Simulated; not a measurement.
# GaBPN: what a guessed cell relaxes into, part 4 of 4

Aim: relax a trial structure of GaBPN and see where it ends.

DFT PBE, scalar-relativistic, plane waves, PAW. Earlier steps stand in the parts before.

## (7) Final relaxation

The end of the coarse run is made exact in the group found at a tolerance of 0.06 Å and reduced to its primitive cell.

Input file input.yaml:

```yaml
crystal:
  lattice:
    - [3.1882638565, 0.0, 0.0]
    - [0.0, 1.4161869612, 5.2545936322]
    - [0.0, -1.4161869612, 5.2545936322]
  atoms:
    - { symbol: Ga, position: [0.5, 0.3985610912, 0.3985610912] }
    - { symbol: B, position: [0.0, 0.8064867246, 0.8064867246] }
    - { symbol: P, position: [0.5, 0.1251408224, 0.1251408224] }
    - { symbol: "N", position: [0.0, 0.6698104119, 0.6698104119] }
basis:
  ecutwfc: 420
kpoints:
  mp_grid: { grid: [14, 16, 16] }
hamiltonian:
  xc: pbe
scf:
  occupations: { method: gaussian, width: 0.1 }
output:
  forces: true
  stress: true
  eigenvalues: true
relax:
  adjacent_minimum: "off"
  f_tol: 0.01
  max_steps: 80
  cell: { stress_tol: 0.05 }
```

The run is started by

```
$ dft run input.yaml --threads 1 --pin off --max-ram 2560MiB --backend cpu --events-out ev --progress --plain --runs-dir out
```

Log:

```text
Warning: RAYON_NUM_THREADS=1 ignored (pool sized by the plan → 1); use --threads N
Engine: dft, x86_64-unknown-linux-gnu
Pseudopotentials: kind: paw
Pseudopotential: Ga, paw, valence charge 13, recommended cutoff 420 eV (normal), Ga.paw
Pseudopotential: B, paw, valence charge 3, recommended cutoff 420 eV (normal), B.paw
Pseudopotential: P, paw, valence charge 5, recommended cutoff 420 eV (normal), P.paw
Pseudopotential: N, paw, valence charge 5, recommended cutoff 420 eV (normal), N.paw
Functional definition: PBE
  parameter kappa = 0.804
  parameter beta = 0.06672455060314922
  exchange = pbe_x(kappa = kappa, mu = beta*pi^2/3)
  correlation = pbe_c(beta = beta)
Crystal: 4 atoms, lattice volume = 47.451 Å³
Basis set: ecut = 420 eV, 935 PW (Γ), exchange–correlation on 48×80×80 points (8 copies of the dense FFT grid, shifted against one another)
Bands: 17, of which v1, the nominal top of the filled ones, is band 13 counted from 1 (12 counted from 0)
Symmetry: 4 space group operations
Space group: Amm2 (ITA 38), of the structure as read, at distance tolerance 3.6e-5 Å
k-points: 584 of 3584 (time reversal used)
Non-local potential: Ga, projectors of the file, l = 0: 2, l = 1: 2, l = 2: 3, l = 3: 1
Non-local potential: B, projectors of the file, l = 0: 2, l = 1: 2, l = 2: 1
Non-local potential: P, projectors of the file, l = 0: 2, l = 1: 2, l = 2: 2
Non-local potential: N, projectors of the file, l = 0: 2, l = 1: 2, l = 2: 1
PAW form: soft (Blöchl's): semilocal exchange-correlation on the pseudo side does not see the compensation charge
PAW one-centre angular grid: Ga, 590 points (default); XC on 64 Gauss nodes
PAW one-centre angular grid: B, 110 points (default); XC on 64 Gauss nodes
PAW one-centre angular grid: P, 110 points (default); XC on 64 Gauss nodes
PAW one-centre angular grid: N, 110 points (default); XC on 64 Gauss nodes
Initial density: superposition of atomic densities (neutral atoms: chi_scale 0, normalization atom), corrected by the library's trained network
Initial wavefunctions: pseudopotential atomic-orbital guess
Functional: x = pbe(κ = 0.804, μ = 0.2195149727645171), c = pbe(β = 0.06672455060314922)
SCF iter   1: F=—  HF=-5075.703993 eV  |F-HF|=—  |Δ(HF+E_count)|=         —  Δρ=8.33e-3  dr2=5.43e-2  ethr=1.77e-3  ⟨swp⟩=5.8  Hψ=53583  notcnv=0
preconditioner: auto → Kerker (q_TF=auto, 2.468 Å⁻¹)  [metal: Δε(μ)=0.007 eV  Ē_g=12.813 eV  σ=0.100 eV  W_gap=0.04  n_scr=14 (ndim 8)  ℏωp=27.5 eV  f_vac=0.000  D(μ)=1.16/eV (n_scr^D=4)]
SCF iter   2: F=—  HF=-5075.696254 eV  |F-HF|=—  |Δ(HF+E_count)|=   7.74e-3  Δρ=3.49e-3  dr2=8.31e-3  ethr=2.09e-4  ⟨swp⟩=1.1  Hψ=14691  notcnv=0  defer=13
SCF iter   3: F=—  HF=-5075.695392 eV  |F-HF|=—  |Δ(HF+E_count)|=   8.62e-4  Δρ=1.88e-3  dr2=2.54e-3  ethr=3.20e-5  ⟨swp⟩=1.0  Hψ=9838  notcnv=0  defer=13
SCF iter   4: F=—  HF=-5075.694974 eV  |F-HF|=—  |Δ(HF+E_count)|=   4.18e-4  Δρ=3.43e-4  dr2=6.97e-5  ethr=9.79e-6  ⟨swp⟩=2.7  Hψ=16200  notcnv=0  defer=13
SCF iter   5: F=—  HF=-5075.694980 eV  |F-HF|=—  |Δ(HF+E_count)|=   6.30e-6  Δρ=1.18e-4  dr2=5.89e-6  ethr=2.68e-7  ⟨swp⟩=2.0  Hψ=16816  notcnv=0  defer=13
SCF iter   6: F=—  HF=-5075.694977 eV  |F-HF|=—  |Δ(HF+E_count)|=   2.65e-6  Δρ=5.85e-5  dr2=1.93e-6  ethr=2.27e-8  ⟨swp⟩=2.1  Hψ=16454  notcnv=0  defer=13
SCF iter   7: F=—  HF=-5075.694977 eV  |F-HF|=—  |Δ(HF+E_count)|=   1.92e-7  Δρ=2.03e-5  dr2=2.80e-7  ethr=7.44e-9  ⟨swp⟩=2.2  Hψ=16350  notcnv=0  defer=13
SCF iter   8: F=-5075.694977 eV  HF=-5075.694977 eV  |F-HF|=2.37e-9  |Δ(HF+E_count)|=   1.04e-7  Δρ=5.23e-6  dr2=2.26e-8  ethr=3.85e-10  ⟨swp⟩=6.0  Hψ=45982  notcnv=0
SCF 1 converged in 8 iterations: F = -5075.694977 eV  dr2 = 2.26e-8
relax step   1: F+E_penalty+E_count = -5075.69497737 eV  Δ(F+E_penalty+E_count) = +0.000e0 eV  max|allowed force component| = 4.164e-2 eV/Å  Δτ_max = 0.0000 Å  P = +0.369 GPa  Ω = 47.451 Å³  (8 SCF iters, dr2 threshold 1.00e-7 eV, accepted)
Crystal: 4 atoms, lattice volume = 47.596 Å³
Basis set: ecut = 420 eV, 931 PW (Γ), exchange–correlation on 48×80×80 points (8 copies of the dense FFT grid, shifted against one another)
Initial density: handed on by an earlier stage of this run
Initial wavefunctions: those handed on with the density
iter 1 solved again at ethr=5.22e-6 eV; its pass at ethr=3.10e-3 eV (dr2=1.36e-3 eV) is discarded
SCF iter   1: F=—  HF=-5075.703618 eV  |F-HF|=—  |Δ(HF+E_count)|=         —  Δρ=1.96e-3  dr2=1.38e-3  ethr=5.22e-6  ⟨swp⟩=1.8  Hψ=65230  notcnv=0
preconditioner: auto → Kerker (q_TF=auto, 2.467 Å⁻¹)  [metal: Δε(μ)=0.008 eV  Ē_g=12.783 eV  σ=0.100 eV  W_gap=0.04  n_scr=14 (ndim 8)  ℏωp=27.4 eV  f_vac=0.000  D(μ)=1.30/eV (n_scr^D=4)]
SCF iter   2: F=—  HF=-5075.703442 eV  |F-HF|=—  |Δ(HF+E_count)|=   1.76e-4  Δρ=1.05e-3  dr2=3.69e-4  ethr=5.22e-6  ⟨swp⟩=1.0  Hψ=9928  notcnv=0
SCF iter   3: F=—  HF=-5075.703398 eV  |F-HF|=—  |Δ(HF+E_count)|=   4.39e-5  Δρ=2.89e-4  dr2=4.43e-5  ethr=1.42e-6  ⟨swp⟩=2.3  Hψ=15749  notcnv=0
SCF iter   4: F=—  HF=-5075.703393 eV  |F-HF|=—  |Δ(HF+E_count)|=   4.96e-6  Δρ=1.08e-4  dr2=8.32e-6  ethr=1.70e-7  ⟨swp⟩=2.0  Hψ=14750  notcnv=0
SCF iter   5: F=—  HF=-5075.703392 eV  |F-HF|=—  |Δ(HF+E_count)|=   4.45e-7  Δρ=3.37e-5  dr2=1.06e-6  ethr=3.20e-8  ⟨swp⟩=2.3  Hψ=16621  notcnv=0
SCF iter   6: F=-5075.703392 eV  HF=-5075.703392 eV  |F-HF|=1.40e-8  |Δ(HF+E_count)|=   1.18e-7  Δρ=9.57e-6  dr2=8.12e-8  ethr=1.54e-9  ⟨swp⟩=5.3  Hψ=45575  notcnv=0
SCF 2 converged in 6 iterations: F = -5075.703392 eV  dr2 = 8.12e-8
relax step   2: F+E_penalty+E_count = -5075.70339242 eV  Δ(F+E_penalty+E_count) = -8.415e-3 eV  max|allowed force component| = 9.338e-2 eV/Å  Δτ_max = 0.0027 Å  P = +0.216 GPa  Ω = 47.596 Å³  energy of the carried Pulay correction = -2.252e-4 eV  (6 SCF iters, dr2 threshold 4.00e-7 eV, accepted)
Crystal: 4 atoms, lattice volume = 47.998 Å³
Basis set: ecut = 420 eV, 939 PW (Γ), exchange–correlation on 48×80×80 points (8 copies of the dense FFT grid, shifted against one another)
iter 1 solved again at ethr=1.24e-5 eV; its pass at ethr=3.10e-3 eV (dr2=3.22e-3 eV) is discarded
SCF iter   1: F=—  HF=-5075.706551 eV  |F-HF|=—  |Δ(HF+E_count)|=         —  Δρ=2.55e-3  dr2=3.30e-3  ethr=1.24e-5  ⟨swp⟩=1.9  Hψ=65570  notcnv=0
preconditioner: auto → Kerker (q_TF=auto, 2.463 Å⁻¹)  [metal: Δε(μ)=0.011 eV  Ē_g=12.752 eV  σ=0.100 eV  W_gap=0.06  n_scr=14 (ndim 8)  ℏωp=27.3 eV  f_vac=0.000  D(μ)=1.14/eV (n_scr^D=4)]
SCF iter   2: F=—  HF=-5075.706115 eV  |F-HF|=—  |Δ(HF+E_count)|=   4.36e-4  Δρ=1.30e-3  dr2=7.73e-4  ethr=1.24e-5  ⟨swp⟩=1.0  Hψ=10112  notcnv=0
SCF iter   3: F=—  HF=-5075.706027 eV  |F-HF|=—  |Δ(HF+E_count)|=   8.76e-5  Δρ=4.67e-4  dr2=1.26e-4  ethr=2.97e-6  ⟨swp⟩=2.0  Hψ=13005  notcnv=0
SCF iter   4: F=—  HF=-5075.706014 eV  |F-HF|=—  |Δ(HF+E_count)|=   1.34e-5  Δρ=1.48e-4  dr2=1.49e-5  ethr=4.86e-7  ⟨swp⟩=2.3  Hψ=14651  notcnv=0
SCF iter   5: F=—  HF=-5075.706014 eV  |F-HF|=—  |Δ(HF+E_count)|=   6.96e-7  Δρ=4.66e-5  dr2=1.49e-6  ethr=5.73e-8  ⟨swp⟩=2.5  Hψ=17054  notcnv=0
SCF iter   6: F=—  HF=-5075.706015 eV  |F-HF|=—  |Δ(HF+E_count)|=   5.44e-7  Δρ=2.51e-5  dr2=3.00e-7  ethr=1.54e-9  ⟨swp⟩=6.9  Hψ=54540  notcnv=0
SCF iter   7: F=-5075.706015 eV  HF=-5075.706015 eV  |F-HF|=2.90e-8  |Δ(HF+E_count)|=   2.42e-7  Δρ=1.06e-5  dr2=6.74e-8  ethr=1.16e-9  ⟨swp⟩=5.9  Hψ=46573  notcnv=0
SCF 3 converged in 7 iterations: F = -5075.706015 eV  dr2 = 6.74e-8
relax step   3: F+E_penalty+E_count = -5075.70601463 eV  Δ(F+E_penalty+E_count) = -2.622e-3 eV  max|allowed force component| = 7.905e-2 eV/Å  Δτ_max = 0.0137 Å  P = -0.218 GPa  Ω = 47.998 Å³  energy of the carried Pulay correction = -8.454e-4 eV  (7 SCF iters, dr2 threshold 4.00e-7 eV, accepted)
[... 9 lines left out ...]
relax step   4: F+E_penalty+E_count = -5075.70670392 eV  Δ(F+E_penalty+E_count) = -6.893e-4 eV  max|allowed force component| = 3.580e-2 eV/Å  Δτ_max = 0.0071 Å  P = +0.053 GPa  Ω = 47.852 Å³  energy of the carried Pulay correction = -6.209e-4 eV  (5 SCF iters, dr2 threshold 4.00e-7 eV, accepted)
[... 10 lines left out ...]
relax step   5: F+E_penalty+E_count = -5075.70649832 eV  Δ(F+E_penalty+E_count) = +2.056e-4 eV  max|allowed force component| = 7.287e-2 eV/Å  Δτ_max = 0.0069 Å  P = +0.002 GPa  Ω = 47.937 Å³  energy of the carried Pulay correction = -7.512e-4 eV  (6 SCF iters, dr2 threshold 8.01e-8 eV, rejected (line search))
[... 13 lines left out ...]
relax step   6: F+E_penalty+E_count = -5075.70672959 eV  Δ(F+E_penalty+E_count) = -2.567e-5 eV  max|allowed force component| = 7.399e-4 eV/Å  Δτ_max = 0.0028 Å  P = +0.002 GPa  Ω = 47.895 Å³  energy of the carried Pulay correction = -6.864e-4 eV  (9 SCF iters, accepted)
[... 10 lines left out ...]
relax step   7: F+E_penalty+E_count = -5075.70807666 eV  Δ(F+E_penalty+E_count) = -1.347e-3 eV  max|allowed force component| = 6.604e-4 eV/Å  Δτ_max = 0.0000 Å  P = +0.039 GPa  Ω = 47.895 Å³  stress off target by 9.98e-2 GPa  SCF on the basis re-selected at this cell (its energy is not comparable with the rows above)  (6 SCF iters)
[... 10 lines left out ...]
relax step   8: F+E_penalty+E_count = -5075.70805331 eV  Δ(F+E_penalty+E_count) = +2.334e-5 eV  max|allowed force component| = 1.057e-2 eV/Å  Δτ_max = 0.0009 Å  P = +0.004 GPa  Ω = 47.930 Å³  energy of the carried Pulay correction = -5.880e-5 eV  (5 SCF iters, dr2 threshold 2.49e-8 eV, accepted)
[... 9 lines left out ...]
relax step   9: F+E_penalty+E_count = -5075.70806620 eV  Δ(F+E_penalty+E_count) = -1.289e-5 eV  max|allowed force component| = 5.259e-3 eV/Å  Δτ_max = 0.0010 Å  P = -0.018 GPa  Ω = 47.924 Å³  energy of the carried Pulay correction = -4.915e-5 eV  (5 SCF iters, dr2 threshold 6.98e-9 eV, accepted)
iter 1 solved again at ethr=4.17e-8 eV; its pass at ethr=3.10e-3 eV (dr2=1.09e-5 eV) is discarded
SCF iter   1: F=—  HF=-5075.708120 eV  |F-HF|=—  |Δ(HF+E_count)|=         —  Δρ=7.55e-6  dr2=5.84e-9  ethr=4.17e-8  ⟨swp⟩=3.4  Hψ=83201  notcnv=0
preconditioner: auto → Kerker (q_TF=auto, 2.464 Å⁻¹)  [metal: Δε(μ)=0.004 eV  Ē_g=12.751 eV  σ=0.100 eV  W_gap=0.03  n_scr=14 (ndim 8)  ℏωp=27.4 eV  f_vac=0.000  D(μ)=1.25/eV (n_scr^D=4)]
SCF iter   2: F=—  HF=-5075.708119 eV  |F-HF|=—  |Δ(HF+E_count)|=   8.90e-7  Δρ=3.79e-6  dr2=1.24e-9  ethr=2.25e-11  ⟨swp⟩=2.7  Hψ=18723  notcnv=0
SCF iter   3: F=—  HF=-5075.708119 eV  |F-HF|=—  |Δ(HF+E_count)|=   3.07e-9  Δρ=2.04e-6  dr2=5.64e-10  ethr=4.77e-12  ⟨swp⟩=2.6  Hψ=17854  notcnv=0
SCF iter   4: F=-5075.708119 eV  HF=-5075.708119 eV  |F-HF|=9.09e-12  |Δ(HF+E_count)|=   1.16e-9  Δρ=2.58e-7  dr2=3.79e-11  ethr=1.00e-12  ⟨swp⟩=4.2  Hψ=50134  notcnv=0
SCF 10 converged in 4 iterations: F = -5075.708119 eV  dr2 = 3.79e-11
relax step  10: F+E_penalty+E_count = -5075.70811938 eV  Δ(F+E_penalty+E_count) = -5.317e-5 eV  max|allowed force component| = 5.229e-3 eV/Å  Δτ_max = 0.0000 Å  P = -0.017 GPa  Ω = 47.924 Å³  stress off target by 2.58e-2 GPa  SCF on the basis re-selected at this cell (its energy is not comparable with the rows above)  (4 SCF iters)
basis re-selected at this cell: Δ(F+E_penalty+E_count) = -5.317e-5 eV, ΔP = +0.000 GPa vs the last step (what re-selecting the basis moved, of the pressure what is left beyond the Pulay correction that the steps carried, after the strain that the cell walked since its last selection, with what the two solves' SCF thresholds leave and, on support functions, any second-order correction that the steps lacked; it is no measure of the basis error at this ecutwfc). This SCF's stress stands 2.58e-2 GPa from its target on what of the cell is left free (relax.cell.stress_tol is 5.00e-2 GPa) and its largest allowed force component is 5.23e-3 eV/Å (relax.f_tol is 1.00e-2 eV/Å): within both
SCF converged after 4 iterations
Free energy (F): -5075.708119 eV
Harris-Foulkes:  -5075.708119 eV  (|F-HF|=9.09e-12)
Internal energy: -5075.701858 eV  (E = F + TS)
E sigma→0 (E₀):  -5075.704989 eV
Entropy (-TS):   -0.006261 eV (-1.565 meV/atom)
Fermi energy:    10.025094 eV
--- Per-component energies (eV) ---
  E_band       = 3.033105
  E_kinetic    = 358.320541
  E_local      = -2192.427005  (includes V_loc(G=0)·N_el)
  E_nonlocal   = 516.595588
  E_hartree    = 994.723410
  E_xc         = -220.592635
  E_vxc        = -230.519060  (∫ρ·V_xc dr)
  E_paw        = -2762.457411  (= ΣΔE_a)
  E_vpaw       = -438.383706  (= ΣTr[D̂ρ^β])
  E_aug_tail   = -0.000022  (compensation charges beyond the density's cutoff)
  E_ewald      = -1769.864323
  E_smearing   = -0.006261  (= −TS)
  E_closure    = 0.000000  (closes the sum)
  Σ components = -5075.708119   (vs F -5075.708119, Δ=0.00e0)
--- Forces (eV/Å), atoms counted from 1 ---
  atom   1  Ga     0.00000000     0.00000000     0.00145367
  atom   2  B      0.00000000     0.00000000    -0.00522789
  atom   3  P      0.00000000     0.00000000     0.00276098
  atom   4  N      0.00000000     0.00000000     0.00101782
  max |Σ_I F_I| component: 4.59e-6 eV/Å
--- Stress (GPa, compression-positive) ---
       -0.025761       0.000000       0.000000
        0.000000      -0.015425       0.000000
        0.000000       0.000000      -0.011064
  P = ⅓ Tr σ = -0.0174 GPa (-0.174 kbar)
--- Band table (eV; the first three rows and the last of 584) ---
  k-point 0: bands = ["-8.3087", "-4.8854", "-4.8223", "-4.7055", "-4.6717", "-4.6385", "-0.2784", "-0.0750", "4.7839", "5.8144", "6.0100", "8.0167", "11.8273", "12.6126", "13.9915", "14.9478", "15.4318"]
  k-point 1: bands = ["-8.2619", "-4.8761", "-4.8196", "-4.7048", "-4.6782", "-4.6433", "-0.3438", "0.0703", "4.8294", "5.0742", "6.6582", "7.9908", "11.8760", "12.0947", "14.1826", "14.8796", "15.2411"]
  k-point 2: bands = ["-8.1236", "-4.8528", "-4.8094", "-4.7031", "-4.6960", "-4.6566", "-0.3925", "0.3326", "4.2404", "4.9638", "7.2390", "7.9299", "11.0894", "12.0184", "14.3157", "14.6560", "14.7096"]
  k-point 583: bands = ["-6.8263", "-4.8529", "-4.7467", "-4.7073", "-4.6723", "-4.6594", "-2.4256", "1.8675", "1.9037", "5.4387", "7.1191", "8.8123", "11.2169", "11.4128", "12.3469", "12.4394", "14.9802"]
--- Relaxed structure (8 steps of the walk, 7 accepted, 2 SCFs on fresh bases) ---
  F+E_penalty+E_count = -5075.70811938 eV   max|allowed force component| = 5.229e-3 eV/Å   (the final SCF, on the basis selected at the relaxed cell)
  cell:  # Å, volume = 47.9238 Å³
    - [3.111205753157655, 0.0, 0.0]
    - [0.0, 1.4540031106964453, 5.296965956006601]
    - [0.0, -1.4540031106964453, 5.296965956006601]
  atoms:
    - { symbol: Ga, position: [0.5, 0.39968229526645455, 0.39968229526645455] }
    - { symbol: B, position: [0.0, 0.8049897021517503, 0.8049897021517503] }
    - { symbol: P, position: [0.5, 0.1254878331930922, 0.1254878331930922] }
    - { symbol: N, position: [0.0, 0.6698392194887033, 0.6698392194887033] }
```

Wall time 19 min (1 thread of Intel Xeon at 2.50GHz (Skylake/Cascade Lake), shared host); peak memory 0.84 GiB.

Step by step:

| step | E - E(step 1) (eV/cell) | largest force component (eV/Å) | pressure (GPa) | volume (Å³) |
| --- | --- | --- | --- | --- |
| 1 | 0.0000 | 0.0416 | 0.37 | 47.45 |
| 2 | -0.0084 | 0.0934 | 0.22 | 47.60 |
| 3 | -0.0110 | 0.0791 | -0.22 | 48.00 |
| 4 | -0.0117 | 0.0358 | 0.05 | 47.85 |
| 5 | -0.0115 | 0.0729 | 0.00 | 47.94 |
| 6 | -0.0118 | 0.0007 | 0.00 | 47.89 |
| 7 | -0.0131 | 0.0007 | 0.04 | 47.89 |
| 8 | -0.0131 | 0.0106 | 0.00 | 47.93 |
| 9 | -0.0131 | 0.0053 | -0.02 | 47.92 |
| 10 | -0.0131 | 0.0052 | -0.02 | 47.92 |

Step 1 is the start. Steps 7, 10 each repeat the geometry before them on a plane-wave basis chosen anew, so the energy can jump there without any move. Step 5 was tried and not accepted.

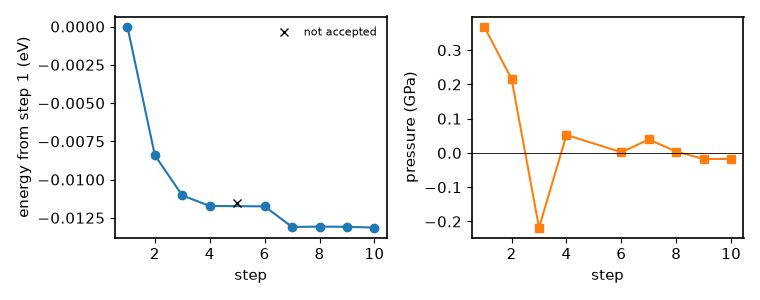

Energy and pressure along the relaxation.

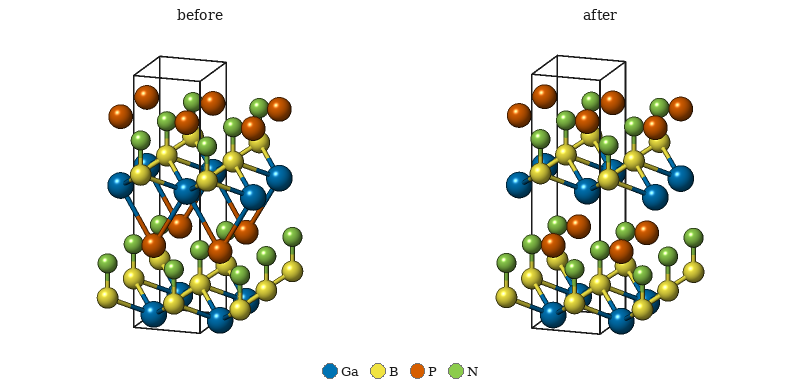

Before and after, at one scale. The change is too small to see at this scale.

Lengths and angles in the start's conventional setting:

|  | before | after | change |
| --- | --- | --- | --- |
| a (Å) | 3.188 | 3.111 | -2.4 % |
| b (Å) | 2.832 | 2.908 | +2.7 % |
| c (Å) | 10.509 | 10.594 | +0.8 % |
| volume (Å³/atom) | 11.86 | 11.98 | +1.0 % |
| shortest distance (Å) | 1.436 | 1.432 | -0.3 % |
| space group (0.01 Å) | Amm2 | Amm2 | same |

The run keeps the 4 symmetry operations of the start, so it could not have lowered the symmetry.

## (8) What came out

What follows sums up all 4 parts. Changes of volume or cell count from the first structure of part 1.

```
                                                                       quantity                                                                       value
                                         symmetry at the end (tolerance 0.05 Å)                                                   space group Amm2 (No. 38)
                                                              conventional cell  a = 3.111 Å, b = 2.908 Å, c = 10.594 Å, α = 90.00°, β = 90.00°, γ = 90.00°
                                                                         volume                                                               11.98 Å³/atom
energy over the elements (uncorrected; H, N, O, F and Cl as molecules), black P                                                               +0.73 eV/atom
                                                                gap on the mesh                                                                none (metal)
```

The space group Amm2 (No. 38) is kept, and the volume per atom shrinks by 21.1 % from the first guess. The formation energy is positive, so the separate elements lie lower. No finished test with a distortion of lower symmetry is shown, so the end may be a saddle point. A spin-polarised run here lost its starting moments, which speaks against magnetism, though one start doesn't rule it out. Other magnetic orders were not searched.
